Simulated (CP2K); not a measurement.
# C3H6O (SMILES CC1CO1) at revPBE-D3(BJ)/TZV2P-MOLOPT-PBE-GTH (core potential)

What is the energy change on altering one bond length of C3H6O at revPBE-D3(BJ)/TZV2P-MOLOPT-PBE-GTH (core potential)? 

Program for the calculation: CP2K 2026.2.

**What was measured.**

From NIST CCCBDB, for the gas: dipole moment 2.01 D.

How close the calculation comes is told below.

## Step 1: The system as given

The species is C3H6O (10 atoms), meant as a singlet with charge 0. SMILES: `CC1CO1`. The shape is that of a PBE0-D4/def2-TZVP optimisation.

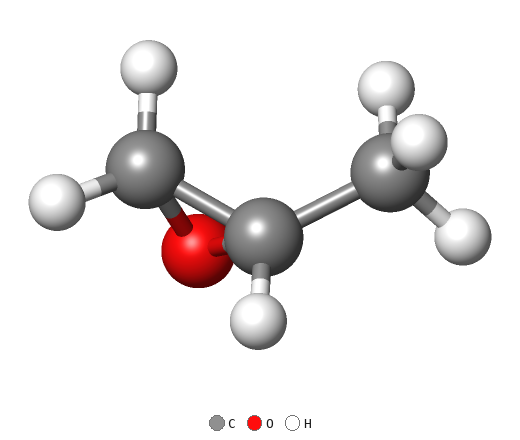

The structure, seen from a chosen angle (carbon grey, oxygen red, hydrogen white).

## Step 2: The energy at revPBE-D3(BJ)/TZV2P-MOLOPT-PBE-GTH (core potential)

Contents of calc.inp:

```
&GLOBAL
  PROJECT_NAME calc
  RUN_TYPE ENERGY
  PRINT_LEVEL MEDIUM
&END GLOBAL
&FORCE_EVAL
  METHOD QS
  &DFT
    BASIS_SET_FILE_NAME BASIS_MOLOPT_UZH
    POTENTIAL_FILE_NAME POTENTIAL_UZH
    ! Quickstep
    &QS
      METHOD GPW
      EPS_DEFAULT 1.0E-10
    &END QS
    ! real-space grids
    &MGRID
      CUTOFF 400
      REL_CUTOFF 50
      NGRIDS 4
    &END MGRID
    ! cluster boundary conditions
    &POISSON
      PERIODIC NONE
      POISSON_SOLVER MULTIPOLE
    &END POISSON
    ! SCF settings
    &SCF
      SCF_GUESS ATOMIC
      EPS_SCF 1.0E-06
      MAX_SCF 40
      &OT
        MINIMIZER DIIS
        PRECONDITIONER FULL_ALL
      &END OT
      &OUTER_SCF
        EPS_SCF 1.0E-06
        MAX_SCF 5
      &END OUTER_SCF
    &END SCF
    &XC
      &XC_FUNCTIONAL
        &PBE
          PARAMETRIZATION REVPBE
        &END PBE
      &END XC_FUNCTIONAL
      &VDW_POTENTIAL
        POTENTIAL_TYPE PAIR_POTENTIAL
        &PAIR_POTENTIAL
          TYPE DFTD3(BJ)
          PARAMETER_FILE_NAME dftd3.dat
          REFERENCE_FUNCTIONAL revPBE
          R_CUTOFF 15
        &END PAIR_POTENTIAL
      &END VDW_POTENTIAL
    &END XC
    ! extra output
    &PRINT
      &MOMENTS
        PERIODIC F
        REFERENCE COM
        MAX_MOMENT 1
      &END MOMENTS
      &MO_CUBES
        NLUMO 5
        NHOMO -1
        WRITE_CUBE F
      &END MO_CUBES
      &HIRSHFELD OFF
      &END HIRSHFELD
    &END PRINT
  &END DFT
  &SUBSYS
    &CELL
      ABC 10 9.8 11.2
      PERIODIC NONE
    &END CELL
    &COORD
      C      0.210800     0.403200    -1.162600
      C      0.448800    -0.233800     0.169000
      C     -0.546800    -0.202400     1.234900
      O     -0.330600    -1.380700     0.475800
      H     -0.858600     0.462700    -1.372600
      H      0.629100     1.412900    -1.185300
      H      0.685000    -0.176600    -1.958300
      H      1.492600    -0.328400     0.468200
      H     -1.496300     0.297800     1.056000
      H     -0.234000    -0.254600     2.274900
    &END COORD
    &TOPOLOGY
      &CENTER_COORDINATES
      &END CENTER_COORDINATES
    &END TOPOLOGY
    &KIND C
      BASIS_SET TZV2P-MOLOPT-PBE-GTH-q4
      POTENTIAL GTH-PBE-q4
    &END KIND
    &KIND O
      BASIS_SET TZV2P-MOLOPT-PBE-GTH-q6
      POTENTIAL GTH-PBE-q6
    &END KIND
    &KIND H
      BASIS_SET TZV2P-MOLOPT-PBE-GTH-q1
      POTENTIAL GTH-PBE-q1
    &END KIND
  &END SUBSYS
&END FORCE_EVAL
```

Launch:

```console
$ OMP_NUM_THREADS=1 cp2k.psmp -i calc.inp > calc.out 2>&1
```

Output:

```text
CP2K| version string:                                       CP2K version 2026.2
[...]
 GLOBAL| Method name                                                        CP2K
[...]
 GLOBAL| Run type                                                         ENERGY
[...]
 DFT| Spin restricted Kohn-Sham (RKS) calculation                            RKS
 DFT| Multiplicity                                                             1
[...]
 DFT| Charge                                                                   0
[...]
 FUNCTIONAL| PBE:
[...]
 QS| Method:                                                                 GPW
[...]
 QS| Density cutoff [a.u.]:                                                200.0
[...]
 QS| Relative density cutoff [a.u.]:                                        25.0
[...]
                             - Atoms:                                         10
[...]
                             - Spherical basis functions:                    200
[...]
 Number of electrons:                                                         24
[...]
     1 OT DIIS     0.15E+00    1.3     0.11927702       -33.4294400092 -3.34E+01
[...]
    40 OT DIIS     0.15E+00    1.3     0.00000095       -36.6858445919 -1.26E-10
  *** SCF run converged in    40 steps ***
[...]
  Overlap energy of the core charge distribution:               0.00000198255894
  Self energy of the core charge distribution:                -89.97463629109615
  Core Hamiltonian energy:                                     27.54007698176013
  Hartree energy:                                              36.75192832503085
  Exchange-correlation energy:                                -10.98825218249210
  Dispersion energy:                                           -0.01496340763243
  Total energy:                                               -36.68584459187075
[...]
                     Mulliken Population Analysis
 #  Atom  Element  Kind  Atomic population                           Net charge
       1     C        1          3.903669                              0.096331
       2     C        1          3.406185                              0.593815
       3     C        1          3.688059                              0.311941
       4     O        2          6.691322                             -0.691322
       5     H        3          1.061667                             -0.061667
       6     H        3          1.049005                             -0.049005
       7     H        3          1.043338                             -0.043338
       8     H        3          1.100590                             -0.100590
       9     H        3          1.034399                             -0.034399
      10     H        3          1.021765                             -0.021765
 # Total charge                             24.000000                  0.000000
[...]
  Dipole moment [Debye]
    X=  0.4650647E+00 Y=  0.1764648E+01 Z=  0.6529763E-01  Total=      1.8260704
[...]
 WARNING : did not converge in ot_eigensolver
 number of iterations          299  exceeded maximum
 current gradient / target gradient   3.6329688455404940E-004  /    1.0000000000000001E-005
[...]
 HOMO - LUMO gap [eV] :    7.432666
 ENERGY| Total FORCE_EVAL ( QS ) energy [hartree]            -36.685844591870747
[...]
```

Wall time 57 s (1 thread of Arm Neoverse V1, shared host); peak memory 0.84 GiB.

## Step 3: The distorted shape

Contents of molecule.xyz:

```xyz
10

C     -0.624233     0.478879    -1.401958
C     -0.386233    -0.158121    -0.070358
C     -1.381833    -0.126721     0.995542
O     -1.165633    -1.305021     0.236442
H     -1.693633     0.538379    -1.611958
H     -0.205933     1.488579    -1.424658
H     -0.150033    -0.100921    -2.197658
H      1.492600    -0.328400     0.468200
H     -2.331333     0.373479     0.816642
H     -1.069033    -0.178921     2.035542
```

Contents of qs.inp:

```
&GLOBAL
    PROJECT qs
    RUN_TYPE ENERGY
    PRINT_LEVEL MEDIUM
&END GLOBAL
&FORCE_EVAL
    METHOD Quickstep
    &DFT
        BASIS_SET_FILE_NAME BASIS_MOLOPT_UZH
        POTENTIAL_FILE_NAME POTENTIAL_UZH
        CHARGE 0
        MULTIPLICITY 1
        &QS
            METHOD GPW
            EPS_DEFAULT 1.0E-10
        &END QS
        # plane-wave cutoff in Ry
        &MGRID
            CUTOFF 400
            REL_CUTOFF 50
            NGRIDS 4
        &END MGRID
        # cluster boundary conditions
        &POISSON
            PERIODIC NONE
            POISSON_SOLVER MULTIPOLE
        &END POISSON
        &SCF
            SCF_GUESS ATOMIC
            EPS_SCF 1.0E-06
            MAX_SCF 80
            ADDED_MOS 3
            &DIAGONALIZATION
                ALGORITHM STANDARD
            &END DIAGONALIZATION
            &MIXING
                METHOD PULAY_MIXING
                ALPHA 0.3
                NBUFFER 4
            &END MIXING
        &END SCF
        # exchange and correlation
        &XC
            &XC_FUNCTIONAL
                &PBE
                    PARAMETRIZATION REVPBE
                &END PBE
            &END XC_FUNCTIONAL
            &VDW_POTENTIAL
                POTENTIAL_TYPE PAIR_POTENTIAL
                &PAIR_POTENTIAL
                    TYPE DFTD3(BJ)
                    PARAMETER_FILE_NAME dftd3.dat
                    REFERENCE_FUNCTIONAL revPBE
                    R_CUTOFF 15
                &END PAIR_POTENTIAL
            &END VDW_POTENTIAL
        &END XC
        # extra output
        &PRINT
            &MOMENTS
                PERIODIC F
                REFERENCE COM
                MAX_MOMENT 1
            &END MOMENTS
            &MO ON
                ENERGIES T
                OCCUPATION_NUMBERS T
                NDIGITS 6
                &EACH
                    QS_SCF 0
                &END EACH
                ADD_LAST NUMERIC
            &END MO
            &HIRSHFELD OFF
            &END HIRSHFELD
        &END PRINT
    &END DFT
    # atoms, cell and kinds
    &SUBSYS
        # vacuum box
        &CELL
            ABC [angstrom] 10.8 9.8 11.2
            PERIODIC NONE
        &END CELL
        &TOPOLOGY
            COORD_FILE_NAME molecule.xyz
            COORD_FILE_FORMAT XYZ
            &CENTER_COORDINATES
            &END CENTER_COORDINATES
        &END TOPOLOGY
        &KIND C
            BASIS_SET TZV2P-MOLOPT-PBE-GTH-q4
            POTENTIAL GTH-PBE-q4
        &END KIND
        &KIND O
            BASIS_SET TZV2P-MOLOPT-PBE-GTH-q6
            POTENTIAL GTH-PBE-q6
        &END KIND
        &KIND H
            BASIS_SET TZV2P-MOLOPT-PBE-GTH-q1
            POTENTIAL GTH-PBE-q1
        &END KIND
    &END SUBSYS
&END FORCE_EVAL
```

Launch:

```console
$ OMP_NUM_THREADS=1 cp2k.psmp -i qs.inp -o qs.out
```

Output, cut to the lines that bear on the results:

```text
CP2K| version string:                                       CP2K version 2026.2
[...]
 GLOBAL| Method name                                                        CP2K
[...]
 GLOBAL| Run type                                                         ENERGY
[...]
 DFT| Spin restricted Kohn-Sham (RKS) calculation                            RKS
 DFT| Multiplicity                                                             1
[...]
 DFT| Charge                                                                   0
[...]
 FUNCTIONAL| PBE:
[...]
 QS| Method:                                                                 GPW
[...]
 QS| Density cutoff [a.u.]:                                                200.0
[...]
 QS| Relative density cutoff [a.u.]:                                        25.0
[...]
                             - Atoms:                                         10
[...]
                             - Spherical basis functions:                    200
[...]
 Number of electrons:                                                         24
[...]
     1 NoMix/Diag. 0.30E+00    1.4     0.85414994       -36.2320810171 -3.62E+01
[...]
    32 Pulay/Diag. 0.30E+00    1.9     0.00000075       -36.5751478904  2.45E-06
  *** SCF run converged in    32 steps ***
[...]
  Overlap energy of the core charge distribution:               0.00000166053751
  Self energy of the core charge distribution:                -89.97463629109615
  Core Hamiltonian energy:                                     27.13817987253560
  Hartree energy:                                              37.08718053197681
  Exchange-correlation energy:                                -10.81007429938376
  Dispersion energy:                                           -0.01579936494836
  Total energy:                                               -36.57514789037833
[...]
                     Mulliken Population Analysis
 #  Atom  Element  Kind  Atomic population                           Net charge
       1     C        1          3.945537                              0.054463
       2     C        1          3.491454                              0.508546
       3     C        1          3.705578                              0.294422
[...]
  Dipole moment [Debye]
    X= -0.1064772E+01 Y=  0.1705849E+01 Z= -0.3156610E+00  Total=      2.0355099
 ENERGY| Total FORCE_EVAL ( QS ) energy [hartree]            -36.575147890378325
[...]
```

Wall time 59 s (1 thread of Arm Neoverse V1, shared host); peak memory 1.2 GiB.

## Step 4: Summary of results

At revPBE-D3(BJ)/TZV2P-MOLOPT-PBE-GTH (core potential):

```
                                                         quantity          value
                                        first shape: total energy   -36.68584 Eh
                                       first shape: dipole moment         1.83 D
                                         first shape: HOMO energy       -6.05 eV
                                         first shape: LUMO energy        1.39 eV
                                       first shape: HOMO–LUMO gap        7.43 eV
                                   first shape: dispersion energy  -39.29 kJ/mol
                                    distorted shape: total energy   -36.57515 Eh
                                   distorted shape: dipole moment         2.04 D
                                     distorted shape: HOMO energy       -6.11 eV
                                     distorted shape: LUMO energy       -2.45 eV
                                   distorted shape: HOMO–LUMO gap        3.65 eV
                               distorted shape: dispersion energy  -41.48 kJ/mol
energy change with the C2–H8 bond stretched from 1.090 to 1.962 Å       3.012 eV
```

What this shows: One bond (distorted shape) is far stretched, which a spin-restricted single reference describes badly; a broken-symmetry solution may lie lower. With the C2–H8 bond stretched from 1.090 to 1.962 Å the energy rises by 3.01 eV (69 kcal/mol). The first shape isn't relaxed at this level, so the change isn't measured from a minimum. A restricted reference can't describe the breaking bond well at this length. The measured dipole moment is 2.01 D (NIST CCCBDB); the computed value is 0.18 D (9 %) too low.
